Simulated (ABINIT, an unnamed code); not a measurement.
## SrTiO3 (Tausonite): one start, several treatments of the self-energy

How much does the gap of SrTiO3 (Tausonite) depend on the approximation to the self-energy?

Main program and level: ABINIT 10.8.3; PBE and many-body steps on it, plane waves.

**The experiments to reproduce.**

- Gap 3.77 eV: direct gap (M0 critical point); spectroscopic ellipsometry, second-derivative fit; 300 K; bulk crystal (commercial single crystal) (“Optical probe of ferroelectric order in bulk and thin film perovskite titanates”, 2013, arxiv:1309.1245).

### Step 1. Set-up

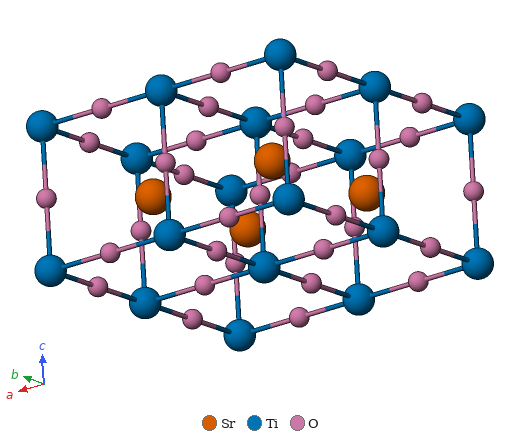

Start, viewed from a free direction; strontium orange, titanium blue, oxygen pink. 2×2×1 cells are drawn. Some periodic images of atoms are drawn too.

The cell and positions come from the Crystallography Open Database and are kept as given unless a step says otherwise.

### Step 2. Empty states on the mesh, 4×4×4 mesh, 562 bands

This step: ABINIT 10.8.3; DFT, PBE, plane waves, norm-conserving pseudopotentials.

The sums over transitions need many empty states on a uniform mesh; this step solves for them.

run.abi

```
acell 3*1.0 Angstrom
rprim 
  3.905280000000 0.000000000000 0.000000000000
  0.000000000000 3.905280000000 0.000000000000
  0.000000000000 0.000000000000 3.905280000000
ntypat 3
znucl 38 22 8
natom 5
typat 1 2 3 3 3
xred 
  0.500000000000 0.500000000000 0.500000000000
  0.000000000000 0.000000000000 0.000000000000
  0.500000000000 0.000000000000 0.000000000000
  0.000000000000 0.500000000000 0.000000000000
  0.000000000000 0.000000000000 0.500000000000
pp_dirpath "pseudos"
pseudos "Sr.upf, Ti.upf, O.upf"
ecut 38
ngkpt 4 4 4
nshiftk 1
shiftk 0 0 0
kptopt 1
chksymbreak 0
irdden 1
istwfk *1
nband 562
prtvol 0
optdriver 6
gwr_task "HDIAGO"
paral_kgb 0
occopt 1
indata_prefix "in"
outdata_prefix "out"
tmpdata_prefix "tmp"
```

Launch:

```sh
$ OMP_NUM_THREADS=1 mpirun -n 8 abinit run.abi > log
```

What it wrote:

```text
.Version 10.8.3 of ABINIT. v10.8.2 released Aug 2026.

 Symmetries : space group Pm -3 m (#221); Bravais cP (primitive cubic)
[... echo of the input left out ...]
== DATASET  1 ==================================================================
-   mpi_nproc: 8, omp_nthreads: 1 (-1 if OMP is not activated)

--- !DatasetInfo
iteration_state: {dtset: 1, }
dimensions: {natom: 5, nkpt: 10, mband: 562, nsppol: 1, nspinor: 1, nspden: 1, mpw: 4632, }
cutoff_energies: {ecut:  38.0, pawecutdg:  -1.0, }
[...]
Indirect band gap semiconductor
 Fundamental gap:     1.908 (eV)
   VBM:     6.925 (eV) at k: [ 5.0000E-01,  5.0000E-01,  5.0000E-01]
   CBM:     8.833 (eV) at k: [ 0.0000E+00,  0.0000E+00,  0.0000E+00]
 Direct gap:         2.263 (eV) at k: [ 0.0000E+00,  0.0000E+00,  0.0000E+00]

== END DATASET(S) ==============================================================
================================================================================

 -outvars: echo values of variables after computation  --------
           etotal      0.0000000000E+00
            nband         562
             nkpt          10
          spgroup         221
 [... the other variables as echoed above ...]

 Calculation completed.
```

Run time: 3.5 min. Hardware: 8 MPI ranks of Arm Neoverse N1, shared host; peak memory 9.4 GiB; 28 min of CPU time.

Numbers from this step:

```
gap                                                           : 1.908 eV
k of the valence top                                          : 0.5, 0.5, 0.5
k of the conduction bottom                                    : 0, 0, 0
least direct gap                                              : 2.263 eV
k points computed                                             : 10
lowest point of the top converged band, above the valence top : 233.8938 eV
```

On this mesh the gap is 1.908 eV.

The density comes from a self-consistent run that is not shown.

### Step 3. Screening, 4×4×4 mesh, 238 bands, screening to 212.2 eV

The RPA dielectric matrix is built and inverted for each q.

This step: RPA screening on PBE, plane waves, norm-conserving pseudopotentials.

run.abi: that of step 2 with these lines changed.

```diff
@@ -23,10 +23,11 @@
 chksymbreak 0
-irdden 1
 istwfk *1
-nband 562
-prtvol 0
-optdriver 6
-gwr_task "HDIAGO"
-paral_kgb 0
 occopt 1
+irdwfk 1
+optdriver 3
+nband 238
+ecuteps 7.8
+inclvkb 2
+awtr 1
+symchi 1
 indata_prefix "in"
```

What it wrote:

```text
.Version 10.8.3 of ABINIT. v10.8.2 released Aug 2026.

 Symmetries : space group Pm -3 m (#221); Bravais cP (primitive cubic)
[... echo of the input left out ...]
== DATASET  1 ==================================================================
-   mpi_nproc: 8, omp_nthreads: 1 (-1 if OMP is not activated)

--- !DatasetInfo
iteration_state: {dtset: 1, }
dimensions: {natom: 5, nkpt: 10, mband: 238, nsppol: 1, nspinor: 1, nspden: 1, mpw: 4632, }
cutoff_energies: {ecut:  38.0, pawecutdg:  -1.0, }
electrons: {nelect:   4.00000000E+01, charge:   0.00000000E+00, occopt:   1.00000000E+00, tsmear:   1.00000000E-02, }

 SCREENING: Calculation of the susceptibility and dielectric matrices

 Based on a program developped by R.W. Godby, V. Olevano, G. Onida, and L. Reining.
 Incorporated in ABINIT by V. Olevano, G.-M. Rignanese, and M. Torrent.
.Using double precision arithmetic ; gwpc =  8

[... cell and pseudopotentials left out ...]
--------------------------------------------------------------------------------

 ==== K-mesh for the wavefunctions ====
 Number of points in the irreducible wedge :    10
[... list of points left out ...]
 Together with 48 symmetry operations and time-reversal symmetry
 yields    64 points in the full Brillouin Zone.

 ==== Q-mesh for the screening function ====
 Number of points in the irreducible wedge :    10
[... list of points left out ...]
 Together with 48 symmetry operations and time-reversal symmetry
 yields    64 points in the full Brillouin Zone.

 setmesh: FFT mesh size selected  =    30x   30x   30
          total number of points  =        27000

 vcoul_init : cutoff-mode = AUXILIARY_FUNCTION
 q-points for optical limit:   1
     1)      0.000010    0.000020    0.000030

- screening: taking advantage of time-reversal symmetry
- Maximum band index for partially occupied states nbvw = 20
- Remaining bands to be divided among processors   nbcw = 218
- Number of bands treated by each node ~27

 Number of electrons calculated from density =   40.0000; Expected =   40.0000
 average of density, n =  0.099519
 r_s =    1.3387
 omega_plasma =   30.4305 [eV]

 calculating chi0 at frequencies [eV] :
  1    0.000000E+00    0.000000E+00
  2    0.000000E+00    3.043050E+01

--------------------------------------------------------------------------------
  q-point number  1        q = ( 0.000000, 0.000000, 0.000000) [r.l.u.]
--------------------------------------------------------------------------------
[... chi0 elements left out ...]
 For q-point:  0.000010 0.000020 0.000030
  dielectric constant =   6.3893
  dielectric constant without local fields =   6.7766

  Average fulfillment of the sum rule on Im[epsilon] for q-point    1 :     78.78  [%]
[... wings left out ...]
  q-point number  2        q = ( 0.250000, 0.000000, 0.000000) [r.l.u.]
--------------------------------------------------------------------------------
[... chi0 elements left out ...]
  Average fulfillment of the sum rule on Im[epsilon] for q-point    2 :     85.50  [%]

 [... 8 further q-points ...]
```

It took 4.7 min on 8 MPI ranks; peak memory 2.8 GiB; 37 min of CPU time.

This step gave:

```
ε∞ with local fields, on this mesh, along the program's q direction : 6.389
the same without local fields                                       : 6.777
plasma frequency                                                    : 30.43 eV
plane waves in the screening matrix                                 : 437
```

Local fields lower ε∞ by 6 %. On a Γ-centred mesh this coarse the value itself is usually too large, while a short band sum pulls it down.

### Step 4. G0W0, Godby-Needs plasmon pole

The self-energy is evaluated for the states that the input lists, and the levels follow from it, in one-shot runs by the linearised quasiparticle equation.

This step: G0W0 on PBE, plane waves, norm-conserving pseudopotentials.

run.abi: that of step 3 with these lines changed.

```diff
@@ -26,8 +26,17 @@
 irdwfk 1
-optdriver 3
+optdriver 4
 nband 238
+gwcalctyp 0
+ecutsigx 38
+symsigma 1
+nkptgw 2
+kptgw 
+  0.5000000000 0.5000000000 0.5000000000
+  0.0000000000 0.0000000000 0.0000000000
+bdgw 
+  18 23
+  18 23
 ecuteps 7.8
-inclvkb 2
-awtr 1
-symchi 1
+irdscr 1
+ppmodel 1
 indata_prefix "in"
```

What it wrote:

```text
.Version 10.8.3 of ABINIT. v10.8.2 released Aug 2026.

 Symmetries : space group Pm -3 m (#221); Bravais cP (primitive cubic)
[... echo of the input left out ...]
== DATASET  1 ==================================================================
-   mpi_nproc: 8, omp_nthreads: 1 (-1 if OMP is not activated)

--- !DatasetInfo
iteration_state: {dtset: 1, }
dimensions: {natom: 5, nkpt: 10, mband: 238, nsppol: 1, nspinor: 1, nspden: 1, mpw: 4632, }
cutoff_energies: {ecut:  38.0, pawecutdg:  -1.0, }
electrons: {nelect:   4.00000000E+01, charge:   0.00000000E+00, occopt:   1.00000000E+00, tsmear:   1.00000000E-02, }

 SIGMA: Calculation of the GW corrections

 Based on a program developped by R.W. Godby, V. Olevano, G. Onida, and L. Reining.
 Incorporated in ABINIT by V. Olevano, G.-M. Rignanese, and M. Torrent.
.Using double precision arithmetic ; gwpc =  8

[... cell and pseudopotentials left out ...]
--------------------------------------------------------------------------------

 ==== K-mesh for the wavefunctions ====
 Number of points in the irreducible wedge :    10
[... list of points left out ...]
 Together with 48 symmetry operations and time-reversal symmetry
 yields    64 points in the full Brillouin Zone.

 ==== Q-mesh for screening function ====
 Number of points in the irreducible wedge :    10
[... list of points left out ...]
 Together with 48 symmetry operations and time-reversal symmetry
 yields    64 points in the full Brillouin Zone.

 vcoul_init : cutoff-mode = AUXILIARY_FUNCTION
 q-points for optical limit:   1
     1)      0.000010    0.000020    0.000030
 setmesh: FFT mesh size selected  =    45x   45x   45
          total number of points  =        91125

 Number of electrons calculated from density =   40.0000; Expected =   40.0000
 average of density, n =  0.099519
 r_s =    1.3387
 omega_plasma =   30.4305 [eV]

 === KS Band Gaps ===
  >>>> For spin  1
   Minimum direct gap =   2.2628 [eV], located at k-point      :   0.0000  0.0000  0.0000
   Fundamental gap    =   1.9077 [eV], Top of valence bands at :   0.5000  0.5000  0.5000
                                       Bottom of conduction at :   0.0000  0.0000  0.0000
 SIGMA fundamental parameters:
 PLASMON POLE MODEL  1
 number of plane-waves for SigmaX                 4457
 number of plane-waves for SigmaC and W            437
 number of plane-waves for wavefunctions          4457
 number of bands                                   238
 number of independent spin polarizations            1
 number of spinorial components                      1
 number of k-points in IBZ                          10
 number of q-points in IBZ                          10
 number of symmetry operations                      48
 number of k-points in BZ                           64
 number of q-points in BZ                           64
 number of frequencies for dSigma/dE                 9
 frequency step for dSigma/dE [eV]                0.25
 number of omega for Sigma on real axis              0
 max omega for Sigma on real axis  [eV]           0.00
 zcut for avoiding poles [eV]                     0.10

 EPSILON^-1 parameters (SCR file):
 dimension of the eps^-1 matrix on file            437
 dimension of the eps^-1 matrix used               437
 number of plane-waves for wavefunctions          4457
 number of bands                                   238
 number of q-points in IBZ                          10
 number of frequencies                               2
 number of real frequencies                          1
 number of imag frequencies                          1

 matrix elements of self-energy operator (all in [eV])

 Perturbative Calculation

--- !SelfEnergy_ee
iteration_state: {dtset: 1, }
kpoint     : [   0.500,    0.500,    0.500, ]
spin       : 1
KS_gap     :    4.517
QP_gap     :    6.373
Delta_QP_KS:    1.856
data: !SigmaeeData |
     Band     E0 <VxcDFT>   SigX SigC(E0)      Z dSigC/dE  Sig(E)    E-E0       E
       18   6.925 -20.195 -25.189   4.661   0.766  -0.306 -20.450  -0.255   6.670
       19   6.925 -20.195 -25.189   4.661   0.766  -0.306 -20.450  -0.255   6.670
       20   6.925 -20.195 -25.189   4.661   0.766  -0.306 -20.450  -0.255   6.670
       21  11.442 -21.983 -12.959  -6.859   0.739  -0.353 -20.383   1.601  13.043
       22  11.442 -21.983 -12.959  -6.859   0.739  -0.353 -20.383   1.601  13.043
       23  11.442 -21.983 -12.959  -6.859   0.739  -0.353 -20.383   1.601  13.043

--- !SelfEnergy_ee
iteration_state: {dtset: 1, }
kpoint     : [   0.000,    0.000,    0.000, ]
spin       : 1
KS_gap     :    2.263
QP_gap     :    3.854
Delta_QP_KS:    1.591
data: !SigmaeeData |
     Band     E0 <VxcDFT>   SigX SigC(E0)      Z dSigC/dE  Sig(E)    E-E0       E
[...]
21   8.833 -18.883 -11.450  -5.747   0.780  -0.282 -17.568   1.315  10.148
       22   8.833 -18.883 -11.450  -5.747   0.780  -0.282 -17.568   1.315  10.148
       23   8.833 -18.883 -11.450  -5.747   0.780  -0.282 -17.568   1.315  10.148

== END DATASET(S) ==============================================================
================================================================================

 -outvars: echo values of variables after computation  --------
           etotal      0.0000000000E+00
            nband         238
             nkpt          10
          spgroup         221
 [... the other variables as echoed above ...]

 Calculation completed.
```

The job ended after 62 s (8 MPI ranks; peak memory 2.9 GiB; 8.3 min of CPU time).

This step gave:

| Item | Value |
| --- | --- |
| G0W0 gap on the points computed | 3.478 eV |
| starting gap on the mesh | 1.908 eV |
| k of the valence top | 0.5, 0.5, 0.5 |
| k of the conduction bottom | 0, 0, 0 |
| Z at the valence top | 0.766 |
| Z at the conduction bottom | 0.78 |
| least direct G0W0 gap on the computed points | 3.854 eV |

The gap on the mesh goes from 1.91 eV to 3.48 eV, a correction of +1.57 eV.

### Step 5. G0W0, Engel-Farid plasmon pole

run.abi: that of step 4 with these lines changed.

```diff
@@ -40,3 +40,3 @@
 irdscr 1
-ppmodel 1
+ppmodel 4
 indata_prefix "in"
```

What it wrote:

```text
.Version 10.8.3 of ABINIT. v10.8.2 released Aug 2026.

 Symmetries : space group Pm -3 m (#221); Bravais cP (primitive cubic)
[... echo of the input left out ...]
== DATASET  1 ==================================================================
-   mpi_nproc: 8, omp_nthreads: 1 (-1 if OMP is not activated)

--- !DatasetInfo
iteration_state: {dtset: 1, }
dimensions: {natom: 5, nkpt: 10, mband: 238, nsppol: 1, nspinor: 1, nspden: 1, mpw: 4632, }
cutoff_energies: {ecut:  38.0, pawecutdg:  -1.0, }
electrons: {nelect:   4.00000000E+01, charge:   0.00000000E+00, occopt:   1.00000000E+00, tsmear:   1.00000000E-02, }

 SIGMA: Calculation of the GW corrections

 Based on a program developped by R.W. Godby, V. Olevano, G. Onida, and L. Reining.
 Incorporated in ABINIT by V. Olevano, G.-M. Rignanese, and M. Torrent.
.Using double precision arithmetic ; gwpc =  8

[... cell and pseudopotentials left out ...]
--------------------------------------------------------------------------------

 ==== K-mesh for the wavefunctions ====
 Number of points in the irreducible wedge :    10
[... list of points left out ...]
 Together with 48 symmetry operations and time-reversal symmetry
 yields    64 points in the full Brillouin Zone.

 ==== Q-mesh for screening function ====
 Number of points in the irreducible wedge :    10
[... list of points left out ...]
 Together with 48 symmetry operations and time-reversal symmetry
 yields    64 points in the full Brillouin Zone.

 vcoul_init : cutoff-mode = AUXILIARY_FUNCTION
 q-points for optical limit:   1
     1)      0.000010    0.000020    0.000030
 setmesh: FFT mesh size selected  =    45x   45x   45
          total number of points  =        91125

 Number of electrons calculated from density =   40.0000; Expected =   40.0000
[...]
number of omega for Sigma on real axis              0
 max omega for Sigma on real axis  [eV]           0.00
 zcut for avoiding poles [eV]                     0.10

 EPSILON^-1 parameters (SCR file):
 dimension of the eps^-1 matrix on file            437
 dimension of the eps^-1 matrix used               437
 number of plane-waves for wavefunctions          4457
 number of bands                                   238
 number of q-points in IBZ                          10
 number of frequencies                               2
 number of real frequencies                          1
 number of imag frequencies                          1

 matrix elements of self-energy operator (all in [eV])

 Perturbative Calculation

--- !SelfEnergy_ee
iteration_state: {dtset: 1, }
kpoint     : [   0.500,    0.500,    0.500, ]
spin       : 1
KS_gap     :    4.517
QP_gap     :    6.657
Delta_QP_KS:    2.140
data: !SigmaeeData |
     Band     E0 <VxcDFT>   SigX SigC(E0)      Z dSigC/dE  Sig(E)    E-E0       E
       18   6.925 -20.195 -25.189   4.371   0.781  -0.281 -20.681  -0.486   6.439
       19   6.925 -20.195 -25.189   4.371   0.781  -0.281 -20.681  -0.486   6.439
       20   6.925 -20.195 -25.189   4.371   0.781  -0.281 -20.681  -0.486   6.439
[...]
--- !SelfEnergy_ee
iteration_state: {dtset: 1, }
kpoint     : [   0.000,    0.000,    0.000, ]
spin       : 1
KS_gap     :    2.263
QP_gap     :    4.000
Delta_QP_KS:    1.737
data: !SigmaeeData |
     Band     E0 <VxcDFT>   SigX SigC(E0)      Z dSigC/dE  Sig(E)    E-E0       E
[...]
22   8.833 -18.883 -11.450  -5.916   0.803  -0.245 -17.664   1.219  10.052
       23   8.833 -18.883 -11.450  -5.916   0.803  -0.245 -17.664   1.219  10.052

== END DATASET(S) ==============================================================
================================================================================

 -outvars: echo values of variables after computation  --------
           etotal      0.0000000000E+00
            nband         238
             nkpt          10
          spgroup         221
 [... the other variables as echoed above ...]

 Calculation completed.
```

The job ended after 28 s (8 MPI ranks; peak memory 2.5 GiB).

This step gave:

```yaml
g0w0_gap_on_the_points_computed: 3.613 eV
starting_gap_on_the_mesh: 1.908 eV
k_of_the_valence_top: 0.5, 0.5, 0.5
k_of_the_conduction_bottom: 0, 0, 0
z_at_the_valence_top: 0.781
z_at_the_conduction_bottom: 0.803
least_direct_g0w0_gap_on_the_computed_points: 4 eV
```

Against G0W0 in ABINIT (4×4×4 mesh, 238 bands, screening to 212.2 eV, Godby-Needs plasmon pole), the gap moves by +0.135 eV.

### Step 6. G0W0, Hybertsen-Louie plasmon pole

run.abi: that of step 5 with these lines changed.

```diff
@@ -40,3 +40,3 @@
 irdscr 1
-ppmodel 4
+ppmodel 2
 indata_prefix "in"
```

What it wrote:

```text
.Version 10.8.3 of ABINIT. v10.8.2 released Aug 2026.

 Symmetries : space group Pm -3 m (#221); Bravais cP (primitive cubic)
[... echo of the input left out ...]
== DATASET  1 ==================================================================
-   mpi_nproc: 8, omp_nthreads: 1 (-1 if OMP is not activated)

--- !DatasetInfo
iteration_state: {dtset: 1, }
dimensions: {natom: 5, nkpt: 10, mband: 238, nsppol: 1, nspinor: 1, nspden: 1, mpw: 4632, }
cutoff_energies: {ecut:  38.0, pawecutdg:  -1.0, }
[...]
Band     E0 <VxcDFT>   SigX SigC(E0)      Z dSigC/dE  Sig(E)    E-E0       E
[...]
22   8.833 -18.883 -11.450  -5.709   0.849  -0.178 -17.419   1.464  10.297
       23   8.833 -18.883 -11.450  -5.709   0.849  -0.178 -17.419   1.464  10.297

== END DATASET(S) ==============================================================
================================================================================

 -outvars: echo values of variables after computation  --------
           etotal      0.0000000000E+00
            nband         238
             nkpt          10
          spgroup         221
 [... the other variables as echoed above ...]

 Calculation completed.
```

Wall time 60 s (8 MPI ranks); peak memory 2.7 GiB; 7.9 min of CPU time.

This step gave:

| Quantity | Value |
| --- | --- |
| G0W0 gap on the points computed | 4.23 eV |
| starting gap on the mesh | 1.908 eV |
| k of the valence top | 0.5, 0.5, 0.5 |
| k of the conduction bottom | 0, 0, 0 |
| least direct G0W0 gap on the computed points | 4.571 eV |

Against G0W0 in ABINIT (4×4×4 mesh, 238 bands, screening to 212.2 eV, Godby-Needs plasmon pole), the gap moves by +0.752 eV.

(Part 1 of 2 ends here.)

[Paths, hosts, dates, memory and timing lines, banners, echoed tables and standing remarks are left out of the program output.]

[Logs are printed without paths, hosts, clocks, repeated set-up lines and the standing remarks that a program may print on its own settings, such as how far it seeks lower states.]

[Runs of the session that timed out or met a known fault of the program may be left out.]

[Hosts, paths, dates, database ids (printed as entryN), source tags and the programs' standing remarks are cut or masked in the printed files.]

[G0W0 gaps are taken among the corrected bands and points alone; a level outside them can change the order at an edge.]

[Where the unnamed code stands beside ABINIT at settings called matched, ABINIT's density can come from a denser mesh and the files from another edition; pairs whose starting gaps differed by over 0.03 eV were left out, so agreement reads better than it is.]
